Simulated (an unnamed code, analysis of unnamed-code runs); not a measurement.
## V_O (site 2) in Li3VO4 (Pmn2_1): configuration coordinates and capture (+1/0)

Aim: the energy curves of two charge states of V_O (site 2) in Li3VO4 (Pmn2_1) along the line between their structures, and what follows for transitions and capture. Model: a cell of 256 host atoms with 1 O taken out, both states relaxed beforehand.

Program: the unnamed code. Level of theory: plane-wave PAW DFT, LDA; two charge states of a defect supercell on the line between their minima, with what follows for optical transitions and capture. Results are calculated unless marked as measured.

### 1. Starting point

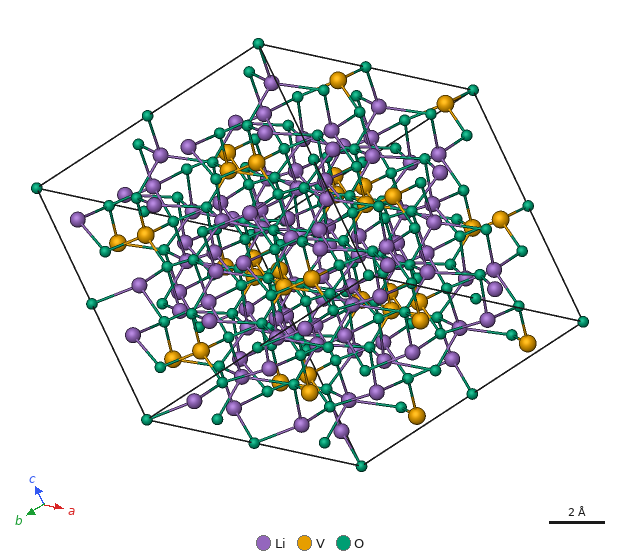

The cell as given, from a free direction (lithium purple, vanadium orange, oxygen teal). Bonds to atoms that aren't drawn are left out. Some periodic images of atoms are drawn too.

The cell holds 255 atoms: 96 Li, 32 V and 127 O. Its edges and angles: a = 14.362 Å, b = 15.682 Å, c = 16.332 Å, α = 53.3°, β = 61.0°, γ = 65.7°. It derives from Li3VO4 (space group Pmn2_1). Nearest the centre at fractional (0.311, 0.494, 0.756): V110 at 1.89 Å, Li38 at 1.99 Å, Li36 at 1.99 Å, Li105 at 2.10 Å, O62 at 2.76 Å, O120 at 2.80 Å, O119 at 2.81 Å, Li41 at 2.90 Å.

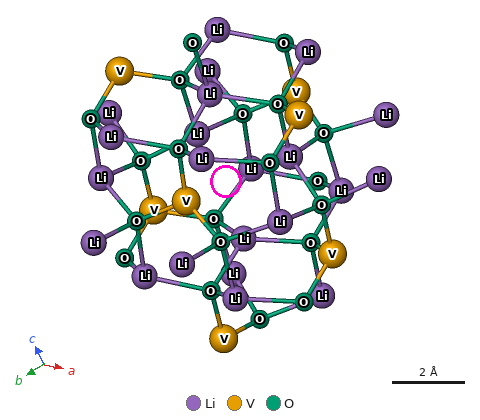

The atoms within 5 Å of the centre. A ring marks the centre wherever it is empty.

The host's dielectric constants go in as inputs: (3.32, 3.19, 3.41) for the electrons alone, (6.21, 5.90, 7.18) with the ions, computed on the host (DFPT, PBEsol, on the LDA cell), and a cell off the functional's own equilibrium shifts the ionic part.

The cell's shortest repeat is 14.4 Å.

Found beforehand by place-levels on the two relaxed states: the level (+1/0) lies 2.69 eV above the valence top of a gap of 4.10 eV (LDA).

### 2. Charge 0 at its own minimum

This point is the zero of the line: the relaxed structure of the state that holds the electron.

cc1.q0.l0/input.yaml reads:

```yaml
crystal:
  lattice:
    - [0.0, 10.65620757, 9.62915421]
    - [12.37699514, 0.0, 9.62915421]
    - [12.37699514, 10.65620757, 0.0]
  atoms:
    - { symbol: Li, position: [0.10758540137, 0.39750758697, 0.22613916072] }
    - { symbol: Li, position: [0.35797531373, 0.14784259211, 0.47537884766] }
[... 10 atom lines left out ...]
    - { symbol: V, position: [0.04162782886, 0.4572723054, 0.04326416433] }
[... 18 atom lines left out ...]
    - { symbol: O, position: [0.36893456159, 0.20535068134, 0.04425511239] }
    - { symbol: Li, position: [0.10758852087, 0.39579427581, 0.72746749807] }
[... 2 atom lines left out ...]
    - { symbol: Li, position: [0.39863633106, 0.35244274671, 0.76702070874] }
[... 1 atom line left out ...]
    - { symbol: Li, position: [0.26845804772, 0.48257930681, 0.89723100429] }
[... 2 atom lines left out ...]
    - { symbol: Li, position: [0.17022361869, 0.33396492348, 0.9156481082] }
[... 2 atom lines left out ...]
    - { symbol: Li, position: [0.33583793567, 0.41866262445, 0.58040110025] }
[... 1 atom line left out ...]
    - { symbol: V, position: [0.29255471463, 0.20634913838, 0.79233675827] }
[... 1 atom line left out ...]
    - { symbol: V, position: [0.4569687838, 0.29352776806, 0.95608609628] }
[... 1 atom line left out ...]
    - { symbol: O, position: [0.30158287924, 0.25315186458, 0.85914916897] }
[... 1 atom line left out ...]
    - { symbol: O, position: [0.45678083207, 0.36815482243, 0.62933209606] }
    - { symbol: O, position: [0.1642667669, 0.39045710127, 0.99646100727] }
[... 4 atom lines left out ...]
    - { symbol: O, position: [0.38908371867, 0.41600560692, 0.94692381527] }
[... 1 atom line left out ...]
    - { symbol: O, position: [0.24379380036, 0.30977910618, 0.68926785974] }
[... 1 atom line left out ...]
    - { symbol: O, position: [0.11968931583, 0.45116703199, 0.79845449891] }
[... 2 atom lines left out ...]
    - { symbol: Li, position: [0.35909084875, 0.64761863178, 0.47484732736] }
[... 27 atom lines left out ...]
    - { symbol: O, position: [0.49550840467, 0.56124888338, 0.43716981072] }
[... 8 atom lines left out ...]
    - { symbol: Li, position: [0.2319358225, 0.7747719031, 0.60199581855] }
    - { symbol: Li, position: [0.48125777642, 0.52433116266, 0.85137701052] }
[... 1 atom line left out ...]
    - { symbol: Li, position: [0.42651438431, 0.59581061106, 0.65379174129] }
    - { symbol: Li, position: [0.08527752987, 0.66920954955, 0.8309657519] }
[... 2 atom lines left out ...]
    - { symbol: V, position: [0.2927639862, 0.70858066439, 0.79143058881] }
    - { symbol: V, position: [0.19706876232, 0.54791824368, 0.70170491964] }
[... 3 atom lines left out ...]
    - { symbol: O, position: [0.20464422346, 0.62027869531, 0.88146422161] }
[... 2 atom lines left out ...]
    - { symbol: O, position: [0.41444922655, 0.64038743407, 0.74465403833] }
[... 1 atom line left out ...]
    - { symbol: O, position: [0.2608247263, 0.54978805912, 0.58193112877] }
    - { symbol: O, position: [0.14290705633, 0.6676857406, 0.69984396748] }
[... 3 atom lines left out ...]
    - { symbol: O, position: [0.2443114025, 0.81244547188, 0.68836726596] }
[... 2 atom lines left out ...]
    - { symbol: O, position: [0.36969688002, 0.70848047692, 0.54113083837] }
[... 32 atom lines left out ...]
    - { symbol: Li, position: [0.60738170811, 0.39824974177, 0.7252702264] }
[... 11 atom lines left out ...]
    - { symbol: V, position: [0.54317315508, 0.45818484724, 0.54102847894] }
[... 9 atom lines left out ...]
    - { symbol: O, position: [0.50239557538, 0.30271063375, 0.83360190297] }
[... 48 atom lines left out ...]
    - { symbol: Li, position: [0.98121766227, 0.52215192663, 0.85382200862] }
[... 8 atom lines left out ...]
    - { symbol: O, position: [0.54990208251, 0.50495834263, 0.60921827298] }
[... 12 atom lines left out ...]
    - { symbol: O, position: [0.99321903893, 0.56033994874, 0.93984077197] }
[... 1 atom line left out ...]
    - { symbol: O, position: [0.86995850778, 0.7042108247, 0.54541304315] }
  host:
    repeats: [2, 2, 2]
    atoms:
      - { symbol: Li, position: [0.21530853, 0.79555643, 0.45186853] }
      - { symbol: Li, position: [0.71530853, 0.29555643, 0.95186853] }
      # ... 30 more atoms of the perfect host
basis:
  ecutwfc: 420
  xc_grid: 2
hamiltonian:
  xc: lda
kpoints:
  mp_grid: { grid: [1, 1, 1] }
scf:
  occupations: { method: fermi_dirac, width: 0.01 }
  max_iter: 100
output:
  forces: true
  charged_corrections:
    epsilon: [3.32, 3.19, 3.41]
    static_epsilon: [6.21, 5.9, 7.18]
    defect_position: [0.311329, 0.493684, 0.756316]
  eigenvalues: true
checkpoint:
  read: "../q0.relax_smeared.run"
  write: "../cc1.q0.l0.run"
  compress: false
  write_wavefunctions: false
  write_every: 100000
```

Started as:

```bash
$ dft run input.yaml --threads 12 --pin off --max-ram 56524MiB --backend cuda --events-out ev --progress --plain --runs-dir out
```

The log of the run:

```text
Engine: dft, aarch64-unknown-linux-gnu
[...]
Pseudopotential: Li, paw, valence charge 3, recommended cutoff 420 eV (normal), Li.paw
Pseudopotential: V, paw, valence charge 13, recommended cutoff 420 eV (normal), V.paw
Pseudopotential: O, paw, valence charge 6, recommended cutoff 420 eV (normal), O.paw
Functional definition: SPW92
[...]
Crystal: 255 atoms, lattice volume = 2540.014 Å³
Basis set: ecut = 420 eV, 49591 PW (Γ), exchange–correlation on 192×216×240 points (8 copies of the dense FFT grid, shifted against one another)
Bands: 988, of which v1, the nominal top of the filled ones, is band 733 counted from 1 (732 counted from 0)
[...]
Space group: P1 (ITA 1), of the structure as read, at distance tolerance 1.4e-4 Å
k-points: 1
[...]
Functional: x = slater, c = lda
SCF iter   1: F=—  HF=-181705.326042 eV  |F-HF|=—  |Δ(HF+E_count)|=         —  Δρ=1.17e-6  dr2=3.25e-8  ethr=7.02e-12  ⟨swp⟩=4.0  Hψ=2459  notcnv=0
preconditioner: auto → Resta (q_TF=auto, 2.489 Å⁻¹)  ε∞=4.9  [insulator: Δε(μ)=1.082 eV  Ē_g=11.905 eV  σ=0.010 eV  W_gap=1.00  n_scr=670 (ndim 8)  ℏωp=23.5 eV  f_vac=0.027  D(μ)=0.00/eV (n_scr^D=0)   [...]
SCF iter   2: F=-181705.326042 eV  HF=-181705.326042 eV  |F-HF|=2.56e-9  |Δ(HF+E_count)|=   2.62e-9  Δρ=7.18e-7  dr2=1.57e-8  ethr=2.22e-12  ⟨swp⟩=3.0  Hψ=1726  notcnv=0
SCF 1 converged in 2 iterations: F = -181705.326042 eV  dr2 = 1.57e-8
[...]
SCF converged after 2 iterations
Free energy (F): -181705.326042 eV
[...]
Fermi energy:    6.814864 eV
--- Per-component energies (eV) ---
[...]
--- Forces (eV/Å), atoms counted from 1 ---
[...]
```

Run time: 3.2 s. Hardware: 1 × NVIDIA GB200 with 12 threads of Arm Neoverse V2, shared host; peak memory 2.2 GiB; 5.1 s of CPU time.

### 3. The two energy curves

The two minima differ in many coordinates; the straight line between them reduces these to one, along which both energy curves can be drawn. Points beyond both ends test how harmonic the wells are.

Structures on the straight line R(λ) = R₀ + λ (R₁ − R₀), with the centre of mass held: λ = 0 is the minimum of charge 0, λ = 1 that of charge +1. Each run starts from a saved state.

One of them, charge +1, moment 1, at λ = -0.5:

The input cc1.qp1_M1.lm0.5/input.yaml repeats cc1.q0.l0/input.yaml but for the atoms, which stand at λ = -0.5, and these sections:

```yaml
total_charge: 1
magnetization:
  spin_polarized: true
  initial_magnetization: 1
  spin_locking: { lock_magnetization: hard }
output:
  forces: true
  charged_corrections:
    epsilon: [3.32, 3.19, 3.41]
    static_epsilon: [6.21, 5.9, 7.18]
    defect_position: [0.311329, 0.493684, 0.756316]
checkpoint:
  read: "../qp1_M1.relax_smeared.run"
  write: "../cc1.qp1_M1.lm0.5.run"
  compress: false
  write_wavefunctions: false
  write_every: 100000
```

The log of the run:

```text
Warning: checkpoint.read: the run can stay near the saved state's solution: 255 site(s) moved relative to the saved geometry (max |Δs| = 4.157e-2 fractional); the SCF starts from the saved state under [...]
[...]
Crystal: 255 atoms, lattice volume = 2540.014 Å³
Basis set: ecut = 420 eV, 49591 PW (Γ), exchange–correlation on 192×216×240 points (8 copies of the dense FFT grid, shifted against one another)
[...]
SCF iter   2: F=—  HF=-181710.264794 eV  |F-HF|=—  |Δ(HF+E_count)|=   1.86e-1  Δρ=3.00e-3 (↑3.00e-3 ↓2.86e-3)  dr2=6.67e-1  dr2_m=1.16e-2  M=1.000 μB ∫|m|=1.241 μB  β_m=0.46  ethr=1.10e-4  ⟨swp⟩=2.5   [...]
SCF iter   3: F=—  HF=-181710.184361 eV  |F-HF|=—  |Δ(HF+E_count)|=   8.04e-2  Δρ=1.87e-3 (↑1.87e-3 ↓1.77e-3)  dr2=3.63e-1  dr2_m=2.16e-3  M=1.000 μB ∫|m|=1.230 μB  β_m=0.47  ethr=4.56e-5  ⟨swp⟩=3.0   [...]
[...]
SCF 1 converged in 15 iterations: F = -181710.118920 eV  dr2 = 3.58e-8
[...]
SCF converged after 15 iterations
[...]
```

Run time: 6.6 s. Hardware: 1 × NVIDIA GB200 with 12 threads; peak memory 2.7 GiB; 18 s of CPU time.

One of them, charge 0, at λ = -0.5:

The input cc1.q0.lm0.5/input.yaml has the atoms of cc1.qp1_M1.lm0.5/input.yaml; these sections differ:

```yaml
checkpoint:
  read: "../q0.relax_smeared.run"
  write: "../cc1.q0.lm0.5.run"
  compress: false
  write_wavefunctions: false
  write_every: 100000
```

Left out against it: total_charge and magnetization.

The log of the run:

```text
[...]
Crystal: 255 atoms, lattice volume = 2540.014 Å³
Basis set: ecut = 420 eV, 49591 PW (Γ), exchange–correlation on 192×216×240 points (8 copies of the dense FFT grid, shifted against one another)
[...]
SCF iter   2: F=—  HF=-181705.169017 eV  |F-HF|=—  |Δ(HF+E_count)|=   2.03e-2  Δρ=1.94e-3  dr2=8.60e-2  ethr=1.46e-5  ⟨swp⟩=3.0  Hψ=1947  notcnv=0
[...]
automatic band count: iteration 5 solves 850 bands in place of 988: the levels show a gap, and the empty bands left out lie too high to hold charge; the band table lists the bands solved (type scf.n_e [...]
[...]
SCF iter   7: F=—  HF=-181705.139084 eV  |F-HF|=—  |Δ(HF+E_count)|=   1.66e-4  Δρ=5.41e-5  dr2=7.45e-5  ethr=4.80e-8  ⟨swp⟩=2.0  Hψ=1456  notcnv=0  defer=98
SCF iter   8: F=—  HF=-181705.157393 eV  |F-HF|=—  |Δ(HF+E_count)|=   1.83e-2  Δρ=2.05e-5  dr2=1.13e-5  ethr=5.08e-9  ⟨swp⟩=2.0  Hψ=1551  notcnv=0  defer=97
[...]
SCF 1 converged in 12 iterations: F = -181705.157394 eV  dr2 = 5.08e-8
[...]
SCF converged after 12 iterations
[...]
```

Run time: 3.7 s. Hardware: 1 × NVIDIA GB200 with 12 threads; peak memory 2.1 GiB.

All points, each state counted from its own lowest energy (eV):

| λ | Q (amu½ Å) | charge +1, moment 1 | charge 0 |
| --- | --- | --- | --- |
| -0.5 | -1.113 | 1.3739 | 0.1686 |
| -0.25 | -0.557 | 0.9273 | 0.0399 |
| 0 | 0.000 | 0.5791 | 0.0000 |
| 0.25 | 0.557 | 0.3201 | 0.0354 |
| 0.5 | 1.113 | 0.1412 | 0.1329 |
| 0.75 | 1.670 | 0.0356 | 0.2814 |
| 1 | 2.226 | 0.0000 | 0.4745 |
| 1.25 | 2.783 | 0.0378 | 0.7129 |
| 1.5 | 3.339 | 0.1624 | 1.0083 |

The 18 points took 91 s together, 5 s each at the median.

On a common scale the upper curve is charge +1 with an electron at the conduction bottom, so its minimum is set 1.42 eV (gap less level) over that of charge 0.

### 4. Configuration-coordinate diagram

Each curve is fitted by a parabola E = ½ Ω² Q² through its own minimum; ħΩ is the phonon energy of the one effective mode and S = relaxation energy / ħΩ its Huang–Rhys factor.

ΔQ = 2.226 amu½ Å, ΔR = 0.718 Å, so the mode's mass is 9.6 amu. Point groups read at 0.1 Å tolerance: m (lower state), m (upper state).

| state | ħΩ (meV) | relaxation energy (eV) | S | largest miss of the parabola (meV) |
| --- | --- | --- | --- | --- |
| charge +1, moment 1 | 31.8 | 0.579 | 18.19 | 21.9 |
| charge 0 | 27.8 | 0.474 | 17.08 | 54.3 |

The fit is rough: for the upper state it misses by up to 22 meV, the two points next to the minimum give ħΩ = 31 meV, and relaxation energy and ΔQ alone give 31 meV; for the lower state it misses by up to 54 meV, the two points next to the minimum give ħΩ = 32 meV, and relaxation energy and ΔQ alone give 28 meV.

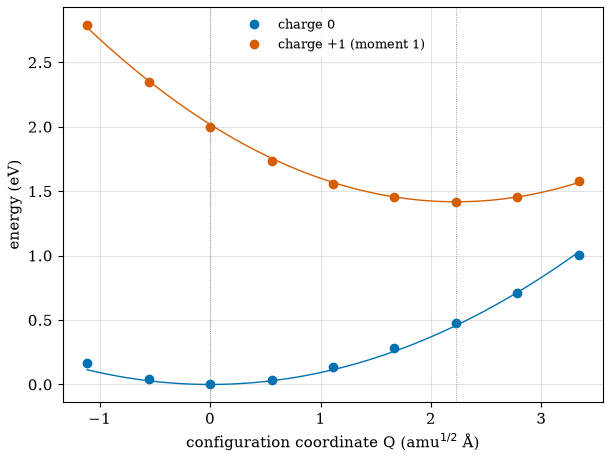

Both curves on one scale: computed points and the parabolas through each minimum. Dotted lines mark the two minima.

Move from the lower to the upper state's minimum by atom:

| atom | x (Å) | y (Å) | z (Å) | size |
| --- | --- | --- | --- | --- |
| Li105 | 0.000 | 0.110 | 0.435 | 0.449 |
| Li36 | -0.189 | 0.194 | -0.043 | 0.274 |
| Li38 | 0.188 | 0.193 | -0.042 | 0.273 |
| O250 | 0.000 | 0.014 | -0.117 | 0.118 |
| Li226 | -0.054 | 0.035 | 0.046 | 0.079 |
| Li228 | 0.054 | 0.036 | 0.045 | 0.079 |
| Li98 | -0.024 | -0.072 | 0.005 | 0.076 |
| Li100 | 0.024 | -0.072 | 0.005 | 0.076 |
| O58 | 0.009 | 0.065 | 0.026 | 0.071 |
| O182 | -0.009 | 0.065 | 0.027 | 0.071 |
| O62 | 0.000 | -0.006 | 0.067 | 0.067 |
| Li170 | -0.015 | 0.055 | 0.007 | 0.057 |

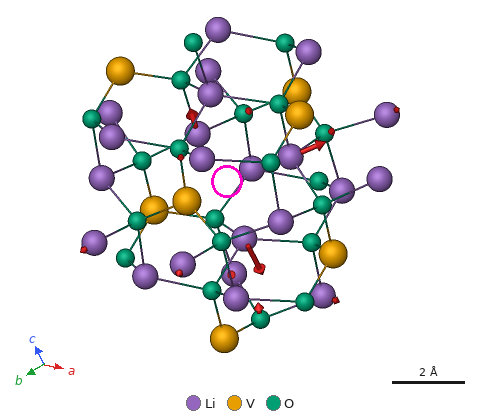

Move from the lower to the upper state's minimum as arrows, the longest 0.449 Å. Atoms within 5 Å of the centre. A ring marks the centre wherever it is empty.

### 5. Vertical changes of charge, corrected

In an optical transition the ions can't follow, so only the electrons screen the change of charge; place-levels corrects the end points with that in mind.

cc1.vertical.yaml reads:

```yaml
host:
  run: host.point.run
  levels_from: { run: edges.point.run }
states: [qp1_M1.point.run, q0.point.run]
geometry_from:
  qp1_M1.point.run: qp1_M1.relax_smeared.run
  q0.point.run: q0.relax_smeared.run
  host.point.run: host.relax.run
  cc1.qp1_M1.l1.run: qp1_M1.relax_smeared.run
  cc1.q0.l0.run: q0.relax_smeared.run
chemical_potentials:
  O:
    energy: -552.351713
    dataset: "<sha256 of the dataset>"
epsilon: [3.32, 3.19, 3.41]
static_epsilon: [6.21, 5.9, 7.18]
vertical:
  - { from: cc1.qp1_M1.l1.run, to: cc1.q0.l1.run, alignment: { sites: { defect_position: [0.311329, 0.493684, 0.756316] } } }
  - { from: cc1.q0.l0.run, to: cc1.qp1_M1.l0.run, alignment: { sites: { defect_position: [0.311329, 0.493684, 0.756316] } } }
```

Started as:

```bash
$ dft place-levels cc1.vertical.yaml -- --threads 12 --pin off --max-ram 56524MiB --backend cuda --max-vram 157GiB
```

The log of the run:

```text
[... repeated set-up lines and file paths are left out, and long positions are rounded to six places ...]
(+1/0) 2.685 eV above the valence edge, 1.418 eV under the conduction edge
formation energy of charge +1: +3.352 eV with the Fermi level at the valence edge
formation energy of charge 0: +6.038 eV with the Fermi level at the valence edge
vertical +1 to 0: -0.730 eV against the conduction edge, +3.372 eV against the valence edge
  from vertical[0].from (cc1.qp1_M1.l1.run) to vertical[0].to (cc1.q0.l1.run): correction +0.025 eV (with +0.009 eV of the moments' energy among images, +0.000 omitted), at epsilon [3.32, 3.19, 3.41], the first's at [6.21, 5.9, 7.18]; [...]
  one-particle level at charge +1: +2.369 eV over the valence edge, correction -0.411 eV
  of that level: its mesh has one k-point along a cell vector, or a list of points, so that it can be tenths of an eV off: output.eigenstates.nscf_kmesh removes part of the error, and two divisions an axis in kpoints.mp_grid remove most of it
  one-particle level at charge 0: +4.200 eV over the valence edge, correction +0.461 eV
[...]
vertical 0 to +1: +2.220 eV against the conduction edge, -1.883 eV against the valence edge
  from vertical[1].from (cc1.q0.l0.run) to vertical[1].to (cc1.qp1_M1.l0.run): correction +0.411 eV (with +0.000 eV of the moments' energy among images, +0.004 omitted), at epsilon [3.32, 3.19, 3.41]; [...]
  one-particle level at charge 0: +3.011 eV over the valence edge, correction +0.028 eV
[...]
one-particle level at charge +1: +0.752 eV over the valence edge, correction -0.850 eV
[...]
edges by lda of host.levels_from (edges.point.run), its mesh sampled to repeats of 26.64 Å (the valence edge +0.000 eV and the conduction edge -0.000 eV from those of the host's own run), gap 4.103 eV; the host is sampled to repeats of 14.36 Å
  the defect's cells are sampled to repeats of 14.36 Å, like sampling
  charge +1: -181711.3028 eV with its correction of +0.190 eV, at epsilon [6.21, 5.9, 7.18], aligned at sites: -0.0476 eV, mean over 107 atomic sites at or beyond 7.18 Å from the defect at [0.3113, 0.4937, 0.7563], with +0.000676 for the charge's moments and [...]
  charge 0: +0.002 eV for its dipole among its images, +0.000 omitted
  of states[0] (qp1_M1.point.run): how wide its charge is, is not read beside other atoms or cores, and a band state would take no correction. [...]
```

Wall time 0.81 s (12 threads).

Vertical changes of charge, corrected (eV). The first two columns give the cost with the electron taken from or given to that edge; the vertical level is the first column, with its sign turned where an electron leaves. One-particle levels count from the valence top, with their correction in brackets; a star marks one that the program finds not clear of the host's bands.

| charges | cost, electron at the valence top | cost, electron at the conduction bottom | correction | one-particle level, first charge | second charge |
| --- | --- | --- | --- | --- | --- |
| +1 to 0 | 3.37 | -0.73 | 0.02 | 2.37 (-0.41) | 4.20 (+0.46) * |
| 0 to +1 | -1.88 | 2.22 | 0.41 | 3.01 (+0.03) | 0.75 (-0.85) |

(Continued in part 2 of 2.)

[Logs are printed without paths, hosts, clocks, repeated set-up lines and the standing remarks that a program may print on its own settings, such as how far it seeks lower states.]

[Hosts, paths, dates, database ids (printed as entryN), source tags and the programs' standing remarks are cut or masked in the printed files.]

[For some hosts the program warned that the k-mesh of the response run may be too coarse for force constants and the static dielectric constant; such warnings are not shown here.]
